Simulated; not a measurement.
**SrCo$_{2}$As$_{2}$: density, localisation and related maps**

```yaml
crystal:
  lattice:
    - [3.97027, 0.00000, 0.00000]
    - [0.00000, 3.97027, 0.00000]
    - [0.00000, 0.00000, 11.63689]
  atoms:
    - { symbol: Sr, position: [0.00000, 0.00000, 0.00000] }
    - { symbol: Sr, position: [0.50000, 0.50000, 0.50000] }
    - { symbol: Co, position: [0.00000, 0.50000, 0.25000] }
    - { symbol: Co, position: [0.50000, 0.00000, 0.75000] }
    - { symbol: Co, position: [0.50000, 0.00000, 0.25000] }
    - { symbol: Co, position: [0.00000, 0.50000, 0.75000] }
    - { symbol: As, position: [0.00000, 0.00000, 0.35453] }
    - { symbol: As, position: [0.50000, 0.50000, 0.85453] }
    - { symbol: As, position: [0.00000, 0.00000, 0.64547] }
    - { symbol: As, position: [0.50000, 0.50000, 0.14547] }
```

Space group I4/mmm; a structure from a database of computed crystals, not necessarily the ambient phase; spin-polarised.

Computed with an electronic-structure code, DFT PBE, scalar-relativistic, plane waves, PAW.

The density is the valence pseudo-density of a PAW calculation; it isn't the true density close to the nuclei.

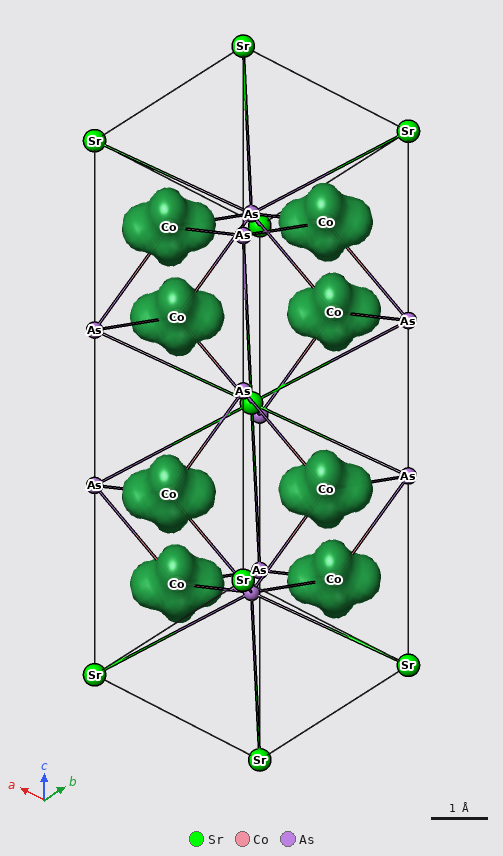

Figure 1. Isosurface of the magnetisation density (up minus down) at +0.08 e/Å³ (green), seen at an oblique angle. Sticks mark near contacts.

**Where is the spin, and how is it ordered?**

The spin density sits on Co: +0.5 μB (×4) in one cell of 10 atoms: parallel moments (a ferromagnetic arrangement) in this solution. The cell of the calculation (5 atoms) carries 1.0 μB of net spin moment.

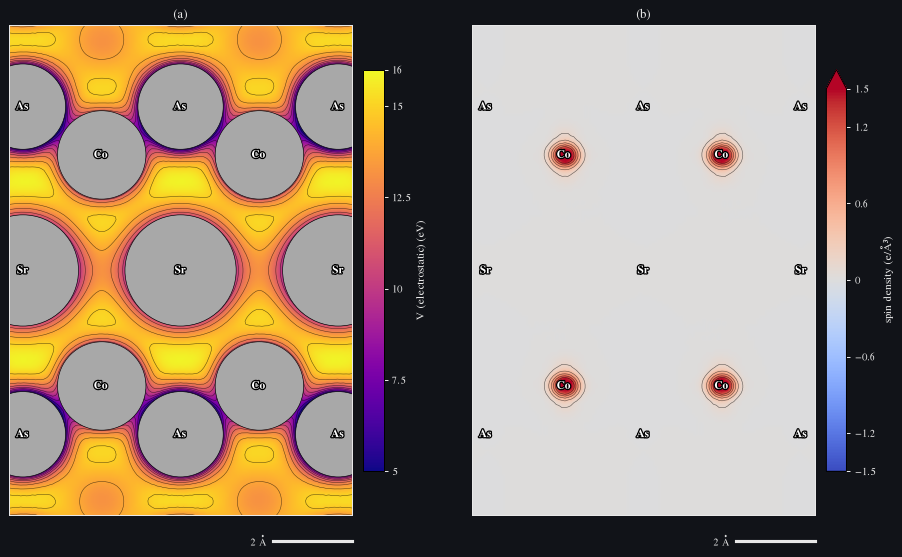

Figure 2. (a) electrostatic potential energy of an electron; (b) spin density on the (100) plane of the conventional cell. Grey discs cover the atomic cores in the potential map.

**What does the map show?**

- The section cuts through Sr, Co and As sites.
- Outside the cores the potential energy rises away from the atoms and is highest about 1.9 Å from the nearest atoms; its zero is arbitrary.

**Does the calculation make it a metal, or give it a gap?**

It is gapless in this calculation (a metal or semimetal).

The PBE cell relaxation behind this (5 atoms in its input) needed 8.4 min of wall time on 2 threads of Intel Xeon at 2.1 GHz (Emerald Rapids), with a peak memory of 1.2 GiB. Launch command: `dft run input.yaml --threads 2 --pin off --max-ram 5120MiB --backend cpu --events-out ev --progress --plain --runs-dir out`. The host was shared, so the time is rough. The program was a development build.
